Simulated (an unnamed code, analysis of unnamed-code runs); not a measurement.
## The vacancy V_O (site 2) in Li3VO4 (Pmn2_1) at charge +1

One charge state (+1) of a vacancy in Li3VO4 (Pmn2_1), run in a cell of 64 host atoms with 1 O taken out.

Program: the unnamed code. Level of theory: plane-wave PAW DFT, LDA; relaxation and single points of a defect supercell at fixed charge in a uniform background. Results are calculated unless marked as measured.

### Step 1. The starting structure

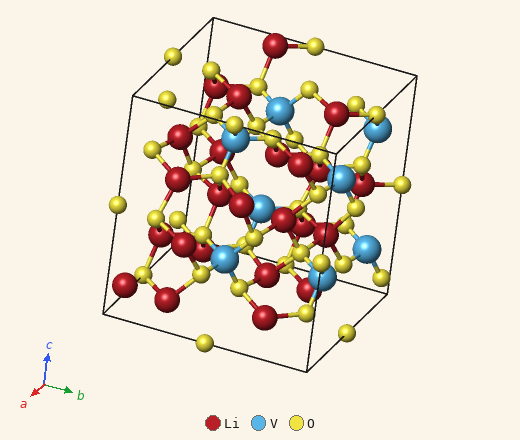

The cell as given, from a free direction (lithium red, vanadium blue, oxygen yellow). Bonds to atoms that aren't drawn are left out. Some periodic images of atoms are drawn too.

The cell holds 63 atoms: 24 Li, 8 V and 31 O. Its edges and angles: a = 9.480 Å, b = 9.480 Å, c = 9.480 Å, α = 98.5°, β = 111.6°, γ = 119.0°. It derives from Li3VO4 (space group Pmn2_1). Nearest the centre at fractional (0.373, 0.555, 0.318): V30 at 1.70 Å, Li5 at 1.92 Å, Li10 at 1.92 Å, Li20 at 1.94 Å, O62 at 2.76 Å, O45 at 2.81 Å, O50 at 2.81 Å, Li17 at 2.89 Å. The cell carries charge +1.

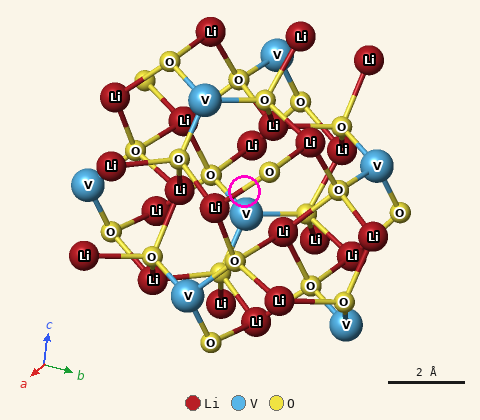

The atoms within 5 Å of the centre. A ring marks the centre wherever it is empty.

Screening for the image-charge correction: ε∞ = (3.25, 3.13, 3.33), ε0 = (6.65, 6.29, 7.70), from a response run on this crystal (DFPT, PBEsol) at that run's own cell.

The cell's shortest repeat is 9.5 Å.

The total moment is held at 1 μB.

### Step 2. Geometry, LDA

Each atom starts 0.08 Å or so off its site in a random direction: a symmetric start keeps its symmetry, and would miss off-centre moves and Jahn–Teller distortions. Forces are taken at the zone centre alone. The cell holds 1 electron fewer than the neutral one, with a uniform background that keeps it neutral on the whole. The electron count is odd, so at least one spin is unpaired; this run locks the moment at 1 μB.

Contents of qp1_M1.relax_smeared/input.yaml:

```yaml
crystal:
  lattice:
    - [-6.18849639, 5.3281041, 4.81457782]
    - [6.18849639, -5.3281041, 4.81457782]
    - [6.18849639, 5.3281041, -4.81457782]
  atoms:
    - { symbol: Li, position: [0.33902081, 0.12914488, 0.45730093] }
    - { symbol: Li, position: [0.33902081, 0.62914488, 0.95730093] }
    - { symbol: Li, position: [0.83902081, 0.12914488, 0.95730093] }
    - { symbol: Li, position: [0.83902081, 0.62914488, 0.45730093] }
    - { symbol: Li, position: [0.42184395, 0.38171988, 0.29269907] }
    - { symbol: Li, position: [0.42184395, 0.88171988, 0.79269907] }
    - { symbol: Li, position: [0.92184395, 0.38171988, 0.79269907] }
    - { symbol: Li, position: [0.92184395, 0.88171988, 0.29269907] }
    - { symbol: Li, position: [0.42184395, 0.12914488, 0.04012407] }
    - { symbol: Li, position: [0.42184395, 0.62914488, 0.54012407] }
    - { symbol: Li, position: [0.92184395, 0.12914488, 0.54012407] }
    - { symbol: Li, position: [0.92184395, 0.62914488, 0.04012407] }
    - { symbol: Li, position: [0.33902081, 0.38171988, 0.70987593] }
    - { symbol: Li, position: [0.33902081, 0.88171988, 0.20987593] }
    - { symbol: Li, position: [0.83902081, 0.38171988, 0.20987593] }
    - { symbol: Li, position: [0.83902081, 0.88171988, 0.70987593] }
    - { symbol: Li, position: [0.09032445, 0.25564519, 0.33467926] }
    - { symbol: Li, position: [0.09032445, 0.75564519, 0.83467926] }
    - { symbol: Li, position: [0.59032445, 0.25564519, 0.83467926] }
    - { symbol: Li, position: [0.59032445, 0.75564519, 0.33467926] }
    - { symbol: Li, position: [0.17096593, 0.25564519, 0.91532074] }
    - { symbol: Li, position: [0.17096593, 0.75564519, 0.41532074] }
    - { symbol: Li, position: [0.67096593, 0.25564519, 0.41532074] }
    - { symbol: Li, position: [0.67096593, 0.75564519, 0.91532074] }
    - { symbol: V, position: [0.08521513, 0.00074878, 0.08446634] }
    - { symbol: V, position: [0.08521513, 0.50074878, 0.58446634] }
    - { symbol: V, position: [0.58521513, 0.00074878, 0.58446634] }
    - { symbol: V, position: [0.58521513, 0.50074878, 0.08446634] }
    - { symbol: V, position: [0.16628244, 0.00074878, 0.66553366] }
    - { symbol: V, position: [0.16628244, 0.50074878, 0.16553366] }
    - { symbol: V, position: [0.66628244, 0.00074878, 0.16553366] }
    - { symbol: V, position: [0.66628244, 0.50074878, 0.66553366] }
    - { symbol: O, position: [0.21600808, 0.16916639, 0.27390819] }
    - { symbol: O, position: [0.21600808, 0.66916639, 0.77390819] }
    - { symbol: O, position: [0.71600808, 0.16916639, 0.77390819] }
    - { symbol: O, position: [0.71600808, 0.66916639, 0.27390819] }
    - { symbol: O, position: [0.40996994, 0.32435988, 0.08561006] }
    - { symbol: O, position: [0.40996994, 0.82435988, 0.58561006] }
    - { symbol: O, position: [0.90996994, 0.32435988, 0.58561006] }
    - { symbol: O, position: [0.90996994, 0.82435988, 0.08561006] }
    - { symbol: O, position: [0.21600808, 0.44209989, 0.54684169] }
    - { symbol: O, position: [0.21600808, 0.94209989, 0.04684169] }
    - { symbol: O, position: [0.71600808, 0.44209989, 0.04684169] }
    - { symbol: O, position: [0.71600808, 0.94209989, 0.54684169] }
    - { symbol: O, position: [0.1452582, 0.44209989, 0.97609181] }
    - { symbol: O, position: [0.1452582, 0.94209989, 0.47609181] }
    - { symbol: O, position: [0.6452582, 0.44209989, 0.47609181] }
    - { symbol: O, position: [0.6452582, 0.94209989, 0.97609181] }
    - { symbol: O, position: [0.1452582, 0.16916639, 0.70315831] }
    - { symbol: O, position: [0.1452582, 0.66916639, 0.20315831] }
    - { symbol: O, position: [0.6452582, 0.16916639, 0.20315831] }
    - { symbol: O, position: [0.6452582, 0.66916639, 0.70315831] }
    - { symbol: O, position: [0.37265741, 0.05501311, 0.81764429] }
    - { symbol: O, position: [0.37265741, 0.55501311, 0.31764429] }
    - { symbol: O, position: [0.87265741, 0.05501311, 0.31764429] }
    - { symbol: O, position: [0.87265741, 0.55501311, 0.81764429] }
    - { symbol: O, position: [0.48736882, 0.05501311, 0.43235571] }
    - { symbol: O, position: [0.48736882, 0.55501311, 0.93235571] }
    - { symbol: O, position: [0.98736882, 0.05501311, 0.93235571] }
    - { symbol: O, position: [0.98736882, 0.55501311, 0.43235571] }
    - { symbol: O, position: [0.48874982, 0.32435988, 0.66438994] }
    - { symbol: O, position: [0.48874982, 0.82435988, 0.16438994] }
    - { symbol: O, position: [0.98874982, 0.32435988, 0.16438994] }
    - { symbol: O, position: [0.98874982, 0.82435988, 0.66438994] }
  supercell: [1, 1, 1]
  defects: [{ vacancy: 53 }]
total_charge: 1
basis:
  ecutwfc: 420
  xc_grid: 2
hamiltonian:
  xc: lda
kpoints:
  mp_grid: { grid: [1, 1, 1] }
magnetization:
  spin_polarized: true
  initial_magnetization: 1
  spin_locking: { lock_magnetization: hard }
scf:
  occupations: { method: fermi_dirac, width: 0.01 }
  max_iter: 100
output:
  forces: true
  charged_corrections: { epsilon: [3.25, 3.13, 3.33], static_epsilon: [6.65, 6.29, 7.7] }
relax:
  f_tol: 0.01
  max_steps: 80
  random_displacement: { amplitude: 0.08, seed: 7 }
checkpoint:
  write: "../qp1_M1.relax_smeared.run"
  compress: false
  write_wavefunctions: true
  write_every: 100000
```

The run is started by

```
$ dft run input.yaml --threads 4 --pin off --max-ram 7536MiB --backend cpu --events-out ev --progress --plain --runs-dir out
```

Numbers of over 12 decimals in the logs are rounded to 6 here.

The program printed:

```text
[... repeated set-up lines and file paths are left out, and long positions are rounded to six places ...]
Engine: dft, aarch64-unknown-linux-gnu
Pseudopotentials: kind: paw
Pseudopotential: Li, paw, valence charge 3, recommended cutoff 420 eV (normal), Li.paw
Pseudopotential: V, paw, valence charge 13, recommended cutoff 420 eV (normal), V.paw
Pseudopotential: O, paw, valence charge 6, recommended cutoff 420 eV (normal), O.paw
Functional definition: SPW92
  exchange = slater_x
  correlation = pw_c
Crystal: 63 atoms, lattice volume = 635.003 Å³
Basis set: ecut = 420 eV, 12421 PW (Γ), exchange–correlation on 128×128×128 points (8 copies of the dense FFT grid, shifted against one another)
Bands: 244, of which v1, the nominal top of the filled ones, is band 181 counted from 1 (180 counted from 0)
Symmetry: 1 space group operations
k-points: 1
Non-local potential: Li, projectors of the file, l = 0: 3, l = 1: 2, l = 2: 1
Non-local potential: V, projectors of the file, l = 0: 3, l = 1: 2, l = 2: 3, l = 3: 1
Non-local potential: O, projectors of the file, l = 0: 2, l = 1: 2, l = 2: 1
PAW form: soft (Blöchl's): semilocal exchange-correlation on the pseudo side does not see the compensation charge
PAW frozen core: V, regenerated for the run's functional, and the local potential with it (the file was generated under x = pbe(κ = 0.804, μ = 0.219515), c = pbe(β = 0.066725))
PAW frozen core: O, regenerated for the run's functional, and the local potential with it (the file was generated under x = pbe(κ = 0.804, μ = 0.219515), c = pbe(β = 0.066725))
PAW one-centre angular grid: Li, 110 points (default); XC on 64 Gauss nodes
PAW one-centre angular grid: V, 590 points (default); XC on 64 Gauss nodes
PAW one-centre angular grid: O, 110 points (default); XC on 64 Gauss nodes
Initial density: superposition of atomic densities (chi_scale 0.1, normalization cell, long waves kept (reshape's long-wave potential 0.27 eV rms))
Starting moments: Σ|m| = 1 μB on 63 of 63 sites
Initial wavefunctions: pseudopotential atomic-orbital guess
Functional: x = slater, c = lda
SCF iter   1: F=—  HF=-44925.186822 eV  |F-HF|=—  |Δ(HF+E_count)|=         —  Δρ=3.58e-2 (↑3.58e-2 ↓3.47e-2)  dr2=3.42e1  dr2_m=1.08e-1  M=1.000 μB ∫|m|=1.027 μB  β_m=0.30  ethr=3.10e-3  ⟨swp⟩=5.0  Hψ=1584  notcnv=0  defer=36
preconditioner: auto → Resta (q_TF=auto, 2.483 Å⁻¹)  ε∞=5.1  [insulator: Δε(μ)=0.209 eV  Ē_g=11.528 eV  σ=0.010 eV  W_gap=1.00  n_scr=162 (ndim 8)  ℏωp=23.3 eV  f_vac=0.000  D(μ)=0.01/eV (n_scr^D=0)  ε∞_Penn≈5.1]
spin=Collinear: Resta preconditioning applied to the charge; magnetization (m = ρ↑ − ρ↓) channel mixes plain (no charge-response kernel on spin).
SCF iter   2: F=—  HF=-44963.409302 eV  |F-HF|=—  |Δ(HF+E_count)|=    3.82e1  Δρ=2.13e-2 (↑2.13e-2 ↓2.08e-2)  dr2=1.26e1  dr2_m=8.11e-2  M=1.000 μB ∫|m|=1.027 μB  β_m=0.49  ethr=3.10e-3  ⟨swp⟩=2.0  Hψ=870  notcnv=0  defer=116
SCF iter   3: F=—  HF=-45005.451491 eV  |F-HF|=—  |Δ(HF+E_count)|=    4.20e1  Δρ=9.02e-3 (↑9.02e-3 ↓9.00e-3)  dr2=2.27e0  dr2_m=2.76e-2  M=1.000 μB ∫|m|=1.029 μB  β_m=0.68  ethr=3.10e-3  ⟨swp⟩=2.5  Hψ=809  notcnv=0  defer=117
SCF iter   4: F=—  HF=-45009.622105 eV  |F-HF|=—  |Δ(HF+E_count)|=    4.17e0  Δρ=3.53e-3 (↑2.98e-3 ↓3.53e-3)  dr2=3.47e-1  dr2_m=2.91e-3  M=1.000 μB ∫|m|=1.070 μB  β_m=0.83  ethr=6.28e-4  ⟨swp⟩=2.0  Hψ=685  notcnv=0  defer=117
SCF iter   5: F=—  HF=-45009.676291 eV  |F-HF|=—  |Δ(HF+E_count)|=   5.42e-2  Δρ=1.57e-3 (↑1.57e-3 ↓9.53e-4)  dr2=3.69e-2  dr2_m=8.48e-4  M=1.000 μB ∫|m|=1.117 μB  β_m=0.76  ethr=9.61e-5  ⟨swp⟩=3.0  Hψ=946  notcnv=0  defer=114
SCF iter   6: F=—  HF=-45009.681527 eV  |F-HF|=—  |Δ(HF+E_count)|=         —  Δρ=7.31e-4 (↑7.31e-4 ↓6.60e-4)  dr2=1.28e-2  dr2_m=2.74e-4  M=1.000 μB ∫|m|=1.145 μB  β_m=0.76  ethr=1.02e-5  ⟨swp⟩=3.0  Hψ=867  notcnv=0  defer=114
Mixer restart at iter 6: flushing history
SCF iter   7: F=—  HF=-45009.686788 eV  |F-HF|=—  |Δ(HF+E_count)|=   5.26e-3  Δρ=2.90e-4 (↑2.90e-4 ↓2.87e-4)  dr2=1.29e-3  dr2_m=4.17e-5  M=1.000 μB ∫|m|=1.150 μB  β_m=0.74  ethr=3.55e-6  ⟨swp⟩=2.0  Hψ=793  notcnv=0  defer=114
SCF iter   8: F=—  HF=-45009.686431 eV  |F-HF|=—  |Δ(HF+E_count)|=   3.56e-4  Δρ=1.10e-4 (↑1.09e-4 ↓1.10e-4)  dr2=4.20e-4  dr2_m=8.35e-6  M=1.000 μB ∫|m|=1.151 μB  β_m=0.81  ethr=3.58e-7  ⟨swp⟩=2.0  Hψ=860  notcnv=0  defer=114
SCF iter   9: F=—  HF=-45009.686445 eV  |F-HF|=—  |Δ(HF+E_count)|=   1.34e-5  Δρ=4.07e-5 (↑3.72e-5 ↓4.07e-5)  dr2=5.57e-5  dr2_m=6.24e-7  M=1.000 μB ∫|m|=1.152 μB  β_m=0.90  ethr=1.16e-7  ⟨swp⟩=2.5  Hψ=736  notcnv=0  defer=114
SCF iter  10: F=—  HF=-45009.686445 eV  |F-HF|=—  |Δ(HF+E_count)|=   2.45e-7  Δρ=1.62e-5 (↑1.62e-5 ↓1.57e-5)  dr2=9.68e-6  dr2_m=5.64e-8  M=1.000 μB ∫|m|=1.152 μB  β_m=0.90  ethr=1.54e-8  ⟨swp⟩=2.0  Hψ=621  notcnv=0  defer=114
SCF iter  11: F=—  HF=-45009.686444 eV  |F-HF|=—  |Δ(HF+E_count)|=   7.89e-7  Δρ=1.43e-5 (↑1.43e-5 ↓1.40e-5)  dr2=6.30e-6  dr2_m=3.93e-9  M=1.000 μB ∫|m|=1.152 μB  β_m=0.82  ethr=2.68e-9  ⟨swp⟩=2.0  Hψ=847  notcnv=0  defer=114
SCF iter  12: F=—  HF=-45009.686444 eV  |F-HF|=—  |Δ(HF+E_count)|=   8.82e-8  Δρ=2.02e-6 (↑2.02e-6 ↓1.81e-6)  dr2=1.10e-7  dr2_m=5.30e-9  M=1.000 μB ∫|m|=1.152 μB  β_m=0.91  ethr=1.74e-9  ⟨swp⟩=2.0  Hψ=731  notcnv=0  defer=114
SCF iter  13: F=-45009.686444 eV  HF=-45009.686444 eV  |F-HF|=1.28e-7  |Δ(HF+E_count)|=   1.34e-8  Δρ=2.28e-6 (↑2.28e-6 ↓2.26e-6)  dr2=1.36e-7  dr2_m=1.43e-10  M=1.000 μB ∫|m|=1.152 μB  ethr=3.04e-11  ⟨swp⟩=1.0  Hψ=1339  notcnv=0
SCF 1 converged in 13 iterations: F = -45009.686444 eV  dr2 = 1.36e-7
  greatest PAW one-centre occupation: 1.000 electrons in one spin orbital (limit 2), on the Li atom at site 12 (counted from 0), in its partial waves of l = 0
relax step   1: F+E_penalty+E_count = -45009.68644414 eV  Δ(F+E_penalty+E_count) = +0.000e0 eV  max|allowed force component| = 6.507e0 eV/Å  Δτ_max = 0.0000 Å  (13 SCF iters, dr2 threshold 2.50e-6 eV, accepted)
[... the SCF cycles and remarks between the steps are left out from here to the last step ...]
relax step   2: F+E_penalty+E_count = -45012.49620285 eV  Δ(F+E_penalty+E_count) = -2.810e0 eV  max|allowed force component| = 2.829e0 eV/Å  Δτ_max = 0.1931 Å  (7 SCF iters, dr2 threshold 1.00e-4 eV, accepted)
relax step   3: F+E_penalty+E_count = -45013.51973460 eV  Δ(F+E_penalty+E_count) = -1.024e0 eV  max|allowed force component| = 8.002e-1 eV/Å  Δτ_max = 0.2000 Å  (7 SCF iters, dr2 threshold 1.00e-4 eV, accepted)
relax step   4: F+E_penalty+E_count = -45013.64119959 eV  Δ(F+E_penalty+E_count) = -1.215e-1 eV  max|allowed force component| = 1.238e-1 eV/Å  Δτ_max = 0.0827 Å  (7 SCF iters, dr2 threshold 5.12e-5 eV, accepted)
relax step   5: F+E_penalty+E_count = -45013.65366072 eV  Δ(F+E_penalty+E_count) = -1.246e-2 eV  max|allowed force component| = 7.601e-2 eV/Å  Δτ_max = 0.0493 Å  (7 SCF iters, dr2 threshold 9.58e-7 eV, accepted)
relax step   6: F+E_penalty+E_count = -45013.66218444 eV  Δ(F+E_penalty+E_count) = -8.524e-3 eV  max|allowed force component| = 2.587e-2 eV/Å  Δτ_max = 0.1142 Å  (8 SCF iters, dr2 threshold 3.61e-7 eV, accepted)
SCF iter   1: F=—  HF=-45013.661660 eV  |F-HF|=—  |Δ(HF+E_count)|=         —  Δρ=2.74e-4 (↑2.74e-4 ↓1.91e-4)  dr2=6.65e-4  dr2_m=7.43e-5  M=1.000 μB ∫|m|=1.177 μB  β_m=0.65  ethr=1.39e-6  ⟨swp⟩=4.0  Hψ=1147  notcnv=0  defer=118
SCF iter   2: F=—  HF=-45013.662645 eV  |F-HF|=—  |Δ(HF+E_count)|=   9.85e-4  Δρ=9.46e-5 (↑9.46e-5 ↓7.75e-5)  dr2=9.33e-5  dr2_m=1.03e-5  M=1.000 μB ∫|m|=1.177 μB  β_m=0.58  ethr=1.84e-7  ⟨swp⟩=2.0  Hψ=841  notcnv=0  defer=118
SCF iter   3: F=—  HF=-45013.662644 eV  |F-HF|=—  |Δ(HF+E_count)|=   5.46e-7  Δρ=2.70e-5 (↑2.70e-5 ↓2.53e-5)  dr2=1.42e-5  dr2_m=7.13e-7  M=1.000 μB ∫|m|=1.177 μB  β_m=0.68  ethr=2.58e-8  ⟨swp⟩=2.0  Hψ=773  notcnv=0  defer=118
SCF iter   4: F=—  HF=-45013.662645 eV  |F-HF|=—  |Δ(HF+E_count)|=   5.95e-7  Δρ=6.94e-6 (↑6.94e-6 ↓6.53e-6)  dr2=1.77e-6  dr2_m=1.21e-8  M=1.000 μB ∫|m|=1.177 μB  β_m=0.84  ethr=3.93e-9  ⟨swp⟩=2.0  Hψ=804  notcnv=0  defer=118
SCF iter   5: F=—  HF=-45013.662645 eV  |F-HF|=—  |Δ(HF+E_count)|=   3.86e-7  Δρ=2.47e-6 (↑2.47e-6 ↓2.34e-6)  dr2=1.90e-7  dr2_m=5.84e-10  M=1.000 μB ∫|m|=1.177 μB  β_m=0.90  ethr=4.91e-10  ⟨swp⟩=2.0  Hψ=829  notcnv=0  defer=118
SCF iter   6: F=—  HF=-45013.662645 eV  |F-HF|=—  |Δ(HF+E_count)|=   7.65e-9  Δρ=8.95e-7 (↑8.95e-7 ↓8.36e-7)  dr2=2.19e-8  dr2_m=5.31e-11  M=1.000 μB ∫|m|=1.177 μB  β_m=0.95  ethr=5.27e-11  ⟨swp⟩=2.0  Hψ=848  notcnv=0  defer=118
SCF iter   7: F=-45013.662645 eV  HF=-45013.662645 eV  |F-HF|=2.56e-8  |Δ(HF+E_count)|=   1.68e-8  Δρ=8.74e-7 (↑8.74e-7 ↓8.66e-7)  dr2=2.94e-8  dr2_m=4.66e-12  M=1.000 μB ∫|m|=1.177 μB  ethr=6.06e-12  ⟨swp⟩=1.0  Hψ=1344  notcnv=0
SCF 7 converged in 7 iterations: F = -45013.662645 eV  dr2 = 2.94e-8
relax step   7: F+E_penalty+E_count = -45013.66264500 eV  Δ(F+E_penalty+E_count) = -4.606e-4 eV  max|allowed force component| = 5.219e-3 eV/Å  Δτ_max = 0.0073 Å  (7 SCF iters, accepted)
NSCF: frozen V_eff on 1 k-points
the band table was solved once a step of the walk had ended and its energy, with any forces and stress, was formed, with the checks that follow a solve (1911 applications of the Hamiltonian). They found nothing against the state; [...]
SCF converged after 7 iterations
Stability checked in part: among states of this total moment the steps that led to this state did not find it unstable. No probe was made; neither looks for a lower state of another moment (fixed_total_moment; see scf.lower_state_search)
Magnetization: 1.0000 μB (181.0000 up, 180.0000 down)
Absolute magnetization: 1.1777 μB (∫|ρ↑−ρ↓|, with the PAW one-centre terms)
Spin contamination: 0.0051 ħ² per cell (⟨S²⟩ above its minimum at these occupations)
Per-site moments (μB) at R_I (Å): [(5.0306907962050816e-5, 0.785067), (-7.937236785218763e-5, 0.784274), (-9.405540222336768e-5, 0.784700), [... 60 left out ...]
Free energy (F): -45013.662645 eV
Harris-Foulkes:  -45013.662645 eV  (|F-HF|=2.56e-8)
Internal energy: -45013.662645 eV  (E = F + TS)
E sigma→0 (E₀):  -45013.662645 eV
Fermi energy:    5.635283 (↑ 5.881037, ↓ 4.650378) eV
--- Per-component energies (eV) ---
  E_band       = -4821.850796
  E_kinetic    = 8654.202809
  E_local      = -28529.374693  (includes V_loc(G=0)·N_el)
  E_nonlocal   = 395.345587
  E_hartree    = 11092.057233
  E_xc         = -3543.592794
  E_vxc        = -4550.305556  (∫ρ·V_xc dr)
  E_paw        = -13481.651134  (= ΣΔE_a)
  E_vpaw       = -2975.908600  (= ΣTr[D̂ρ^β])
  E_aug_tail   = 0.079217  (compensation charges beyond the density's cutoff)
  E_ewald      = -19606.502633
  E_core_change = 5.773764  (= ΣΔE_core)
  E_smearing   = -0.000000  (= −TS)
  E_closure    = 0.000000  (closes the sum)
  E_deformation_potential = 15.701726  (in the stress; not in F)
  Σ components = -45013.662645   (vs F -45013.662645, Δ=0.00e0)
--- Forces (eV/Å), atoms counted from 1 ---
  atom   1  Li     0.00039572    -0.00035478     0.00046017
  atom   2  Li    -0.00002022     0.00101598     0.00077610
  [... 2 atoms left out ...]
  atom   5  Li     0.00043248    -0.00086991    -0.00019743
  [... 4 atoms left out ...]
  atom  10  Li    -0.00016978    -0.00054752    -0.00062906
  [... 6 atoms left out ...]
  atom  17  Li    -0.00007310    -0.00019145     0.00521851
  [... 2 atoms left out ...]
  atom  20  Li     0.00003462     0.00292867     0.00138288
  [... 9 atoms left out ...]
  atom  30  V     -0.00060151     0.00182861    -0.00364254
  [... 2 atoms left out ...]
  atom  33  O     -0.00013516    -0.00059981    -0.00198998
  [... 11 atoms left out ...]
  atom  45  O     -0.00028164    -0.00179230     0.00134671
  [... 4 atoms left out ...]
  atom  50  O      0.00054502    -0.00197148     0.00152217
  [... 10 atoms left out ...]
  atom  61  O      0.00006792    -0.00114784    -0.00275536
  atom  62  O      0.00001149     0.00173356     0.00496146
  [... 1 atom left out ...]
  max |Σ_I F_I| component: 9.85e-6 eV/Å
--- Charged-cell corrections in eV (Makov–Payne, q = +1.000 e, ε = [6.650, 6.290, 7.700]) ---
  F (periodic)     = -45013.662645  (uncorrected; the corrections below are reported, never added to it)
  E_corr1          = +0.351891  (monopole, q²α_M/2ε̄L, of the cell on which ε is isotropic)
  F Makov-Payne    = -45013.310754  (F + E_corr1; no measured alignment; for a localised charge, not one spread in a band: unchecked)
  no potential alignment in this run, which stands beside a crystal: run the host's input off dft write-host-input, and read the two finished runs by dft place-levels (neither reads a slab, a wire or a sheet, whose cell leaves a vacuum)
--- Band table (eV) ---
  k-point 0 ↑: bands = ["-59.4754", "-59.2903", "-59.2193", "-59.2191", [... 236 left out ...] "13.6532", "13.9146", "14.0581", "14.1493"]
  k-point 0 ↓: bands = ["-59.2866", "-59.2179", "-59.2176", "-59.1942", [... 236 left out ...] "13.6992", "13.9382", "14.1547", "14.1619"]
--- Relaxed structure (7 steps of the walk, 7 accepted, 0 SCFs on fresh bases) ---
  F+E_penalty+E_count = -45013.66264500 eV   max|allowed force component| = 5.219e-3 eV/Å
  atoms:
    - { symbol: Li, position: [0.337285, 0.128651, 0.458510] }
    - { symbol: Li, position: [0.337690, 0.629666, 0.952499] }
    [... 2 atoms left out ...]
    - { symbol: Li, position: [0.426520, 0.352796, 0.288557] }
    [... 4 atoms left out ...]
    - { symbol: Li, position: [0.426535, 0.639078, 0.574773] }
    [... 6 atoms left out ...]
    - { symbol: Li, position: [0.081448, 0.245268, 0.337284] }
    [... 2 atoms left out ...]
    - { symbol: Li, position: [0.650566, 0.812733, 0.338923] }
    [... 9 atoms left out ...]
    - { symbol: V, position: [0.144927, 0.497059, 0.148979] }
    [... 2 atoms left out ...]
    - { symbol: O, position: [0.212913, 0.170362, 0.274374] }
    [... 11 atoms left out ...]
    - { symbol: O, position: [0.144203, 0.441899, 0.971814] }
    [... 4 atoms left out ...]
    - { symbol: O, position: [0.144208, 0.673502, 0.203414] }
    [... 10 atoms left out ...]
    - { symbol: O, position: [0.480763, 0.821487, 0.160370] }
    - { symbol: O, position: [0.990194, 0.324139, 0.167164] }
    [... 1 atom left out ...]
```

Elapsed: 66 s, on 4 threads of Arm Neoverse V1, shared host; peak memory 1.2 GiB.

(Part 1 of 2 ends here.)

[Logs are printed without paths, hosts, clocks, repeated set-up lines and the standing remarks that a program may print on its own settings, such as how far it seeks lower states.]

[Hosts, paths, dates, database ids (printed as entryN), source tags and the programs' standing remarks are cut or masked in the printed files.]

[A defect's name tells the site on which it was built; relaxed atoms can leave that site.]

[For some hosts the program warned that the k-mesh of the response run may be too coarse for force constants and the static dielectric constant; such warnings are not shown here.]
